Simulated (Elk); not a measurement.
# HfB: 7 runs along one coordinate

System: HfB (2 atoms in the cell).
Method: Kohn-Sham DFT of a periodic cell, LDA, APW+lo converged, no spin polarisation (Elk 11.2.3 (patched build)).

The 7 runs differ only in the geometry, by an even scaling of the cell at fixed fractional positions. The structure derives from an entry of the Crystallography Open Database.

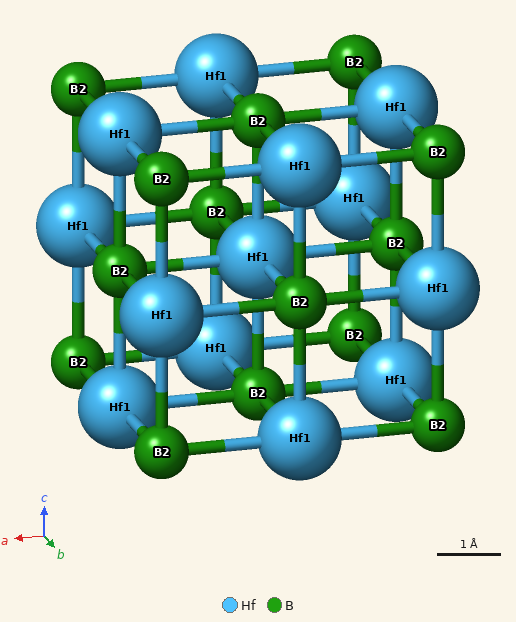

Figure 1. The structure of run 4 (ball-and-stick view of the cell 4 times as large as that of the calculation, set on its symmetry axes, seen at an oblique angle; atoms are numbered from 1 in the order of the input). An atom can appear more than once, as a periodic image.

## Input (elk.in) of run 4
```
tasks
  0

xctype
  3

rgkmax
  10.0

gmaxvr
  20.0

lmaxapw
  10

lmaxo
  8

nrmtscf
  1.5

nxlo
  2

lorbcnd
  .true.

nempty
  8

epspot
  1e-06

epsengy
  1e-05

maxscl
  120

stype
  3

swidth
  0.001837466

tforce
  .true.

sppath
  './'

avec
  0.00000000000 4.36526734789 4.36526734789
  4.36526734789 0.00000000000 4.36526734789
  4.36526734789 4.36526734789 0.00000000000

atoms
  2
  'Hf.in'
  1
  0.5000000000 0.5000000000 0.5000000000   0.000 0.000 0.000
  'B.in'
  1
  0.0000000000 0.0000000000 0.0000000000   0.000 0.000 0.000

ngridk
  10 10 10
```

## Species file Hf.in of run 4
```
 'Hf'                                       : spsymb
 'hafnium'                                  : spname
  -72.0000                                  : spzn
   325367.3659                              : spmass
  0.235702E-06    2.4800    52.7922    700    : rminsp, rmt, rmaxsp, nrmt
  21                                        : nstsp
   1   0   1   2.00000  T                   : nsp, lsp, ksp, occsp, spcore
   2   0   1   2.00000  T
   2   1   1   2.00000  T
   2   1   2   4.00000  T
   3   0   1   2.00000  T
   3   1   1   2.00000  T
   3   1   2   4.00000  T
   3   2   2   4.00000  T
   3   2   3   6.00000  T
   4   0   1   2.00000  T
   4   1   1   2.00000  T
   4   1   2   4.00000  T
   4   2   2   4.00000  T
   4   2   3   6.00000  T
   4   3   3   6.00000  F
   4   3   4   8.00000  F
   5   0   1   2.00000  F
   5   1   1   2.00000  F
   5   1   2   4.00000  F
   5   2   2   2.00000  F
   6   0   1   2.00000  F
   1                                        : apword
    0.1500   0  F                           : apwe0, apwdm, apwve
   0                                        : nlx
   7                                        : nlorb
   0   2                                    : lorbl, lorbord
    0.1500   0  F                           : lorbe0, lorbdm, lorbve
    0.1500   1  F
   1   2                                    : lorbl, lorbord
    0.1500   0  F                           : lorbe0, lorbdm, lorbve
    0.1500   1  F
   2   2                                    : lorbl, lorbord
    0.1500   0  F                           : lorbe0, lorbdm, lorbve
    0.1500   1  F
   3   2                                    : lorbl, lorbord
    0.1500   0  F                           : lorbe0, lorbdm, lorbve
    0.1500   1  F
   3   2                                    : lorbl, lorbord
    0.1500   0  F                           : lorbe0, lorbdm, lorbve
   -0.5852   0  T
   0   2                                    : lorbl, lorbord
    0.1500   0  F                           : lorbe0, lorbdm, lorbve
   -2.4529   0  T
   1   2                                    : lorbl, lorbord
    0.1500   0  F                           : lorbe0, lorbdm, lorbve
   -1.2221   0  T
```

## Species file B.in of run 4
```
 'B'                                        : spsymb
 'boron'                                    : spname
  -5.00000                                  : spzn
   19707.24742                              : spmass
  0.894427E-06    1.5900    45.4840    300    : rminsp, rmt, rmaxsp, nrmt
   3                                        : nstsp
   1   0   1   2.00000  T                   : nsp, lsp, ksp, occsp, spcore
   2   0   1   2.00000  F
   2   1   1   1.00000  F
   1                                        : apword
    0.1500   0  F                           : apwe0, apwdm, apwve
   0                                        : nlx
   2                                        : nlorb
   0   2                                    : lorbl, lorbord
    0.1500   0  F                           : lorbe0, lorbdm, lorbve
    0.1500   1  F
   1   2                                    : lorbl, lorbord
    0.1500   0  F                           : lorbe0, lorbdm, lorbve
    0.1500   1  F
```

Command:
```bash
OMP_NUM_THREADS=2 elk
```

Run 2 has the same physical settings and fractional positions; its lattice vectors (Å) are:
```
   0.000000    2.278780    2.278780
   2.278780    0.000000    2.278780
   2.278780    2.278780    0.000000
```

## Results, with one run withheld

```tsv
run	volume per atom (Å³)	free energy per atom, from the lowest run given (meV)
1	11.587	172.84
2	11.833	?
3	12.080	82.83
4	12.326	51.08
5	12.573	27.13
6	12.819	10.31
7	13.066	0.00
```

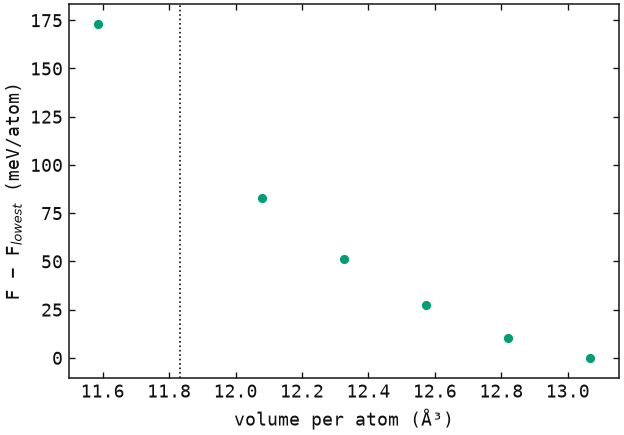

Figure 2. Free energy per atom of the runs given; the dotted line marks run 2.

Fit the runs given and predict run 2.

A cubic polynomial in V^(−2/3) (the Birch–Murnaghan form), fitted to the 6 runs given, misses them by at most 0.03 meV per atom. With x = V^(−2/3) − 0.18674 Å⁻², it reads F = 43.95 + 10372 x + 5.5187e+05 x² − 2.9854e+05 x³ (meV per atom). At run 2 it gives 123.23 meV per atom, and the run itself gives 123.14. The fit has no minimum inside this range.

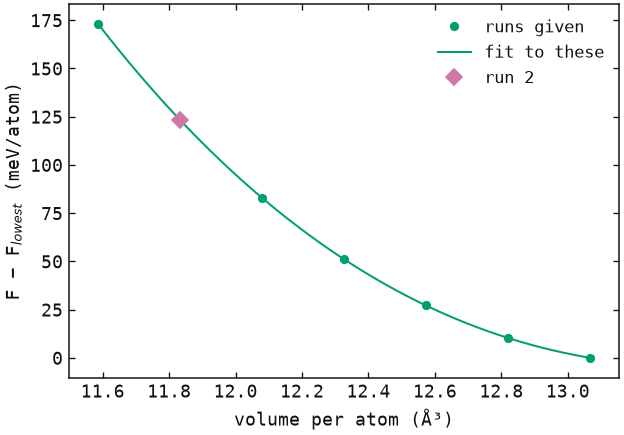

Figure 3. The fit and the withheld run.

## End of the output (run 2)
```
[...]

Charges :
 core                        :    48.00000000
 valence                     :    29.00000000
 interstitial                :    3.347630802
 muffin-tins (core leakage)
  species : 1 (Hf)
   atom 1                    :    70.06748789     (  0.2995122308E-05)
  species : 2 (B)
   atom 1                    :    3.584881308     (  0.3236285986E-03)
 total in muffin-tins        :    73.65236920
 total calculated charge     :    76.99966018
 total charge                :    77.00000000
 error                       :   0.3398192612E-03

┌──────────────────────────────┐
│ Self-consistent loop stopped │
└──────────────────────────────┘

Warning : core states of species 2 leak from the muffin-tin :   0.3236285986E-03

Wrote STATE.OUT

Forces :
 species :    1 (Hf)
  atom :    1
   Hellmann-Feynman          :    -0.00000000    0.00000000    0.00000000
   IBS                       :     0.00000000   -0.00000000   -0.00000000
   total force               :     0.00000000   -0.00000000    0.00000000
   total magnitude           :     0.00000000
 species :    2 (B)
  atom :    1
   Hellmann-Feynman          :    -0.00000000   -0.00000000    0.00000000
   IBS                       :     0.00000000    0.00000000   -0.00000000
   total force               :    -0.00000000    0.00000000   -0.00000000
   total magnitude           :     0.00000000
```

Warnings of the run: core states of species 2 leak from the muffin-tin. Spin–orbit coupling is left out, which matters for Hf.

Timing: 7 timed runs behind this (LDA equation of state; inputs of 2 atoms) took 39 to 44 s of wall time each (median 41 s), on 2 threads of Arm Neoverse V2. The hosts were shared with other jobs, which can slow a run.
